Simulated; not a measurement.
# ¹⁷O MAS NMR of SiO₂ at two fields

SiO₂ (space group P3₂21, No. 154). The field gradients at the nuclei come from a PBEsol calculation by the program. ¹⁷O has spin 5/2. Drawn is its central transition under fast spinning, to second order in the quadrupolar coupling, with 2.1 ppm of broadening; dotted lines mark the isotropic shift.

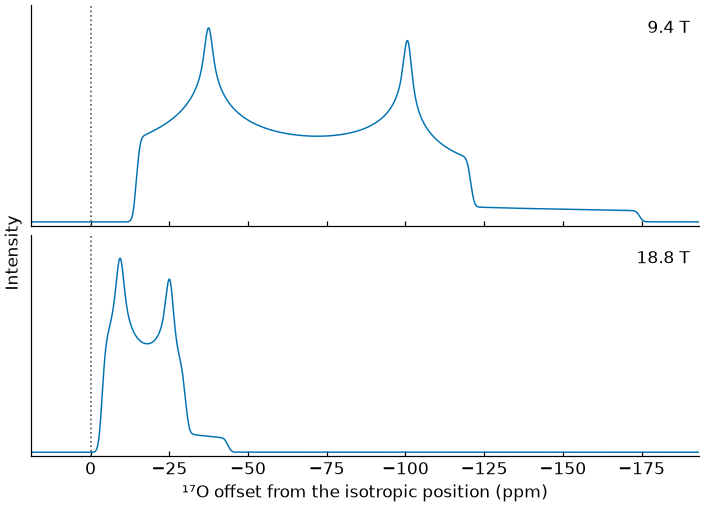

| site | neighbours | atoms in the computed cell | C_Q (MHz) | η |
| --- | --- | --- | --- | --- |
| O | the bridge Si–O–Si (angle 142°) | 6 | 5.83 | 0.23 |

One site gives one such line: its steps and horns come from crystallites in all orientations, not from several sites. In silica, couplings of ¹⁷O computed this way come out about a tenth above measured ones. The second-order effect pulls the line to the right of its isotropic position, the centre of gravity of O by 70.4 ppm at 9.4 T and by 17.6 ppm at 18.8 T. In ppm it falls with the square of the field, so the width shrinks by the same factor, 4.0. NMR of SiO₂ has been measured on another structure (C2/c).

The run (SCF and fields at the nuclei, PBEsol, SiO2, 9 atoms, k-mesh 4×4×3, cutoff 420 eV) took 2 s on 4 threads of Arm Neoverse V1, shared host.
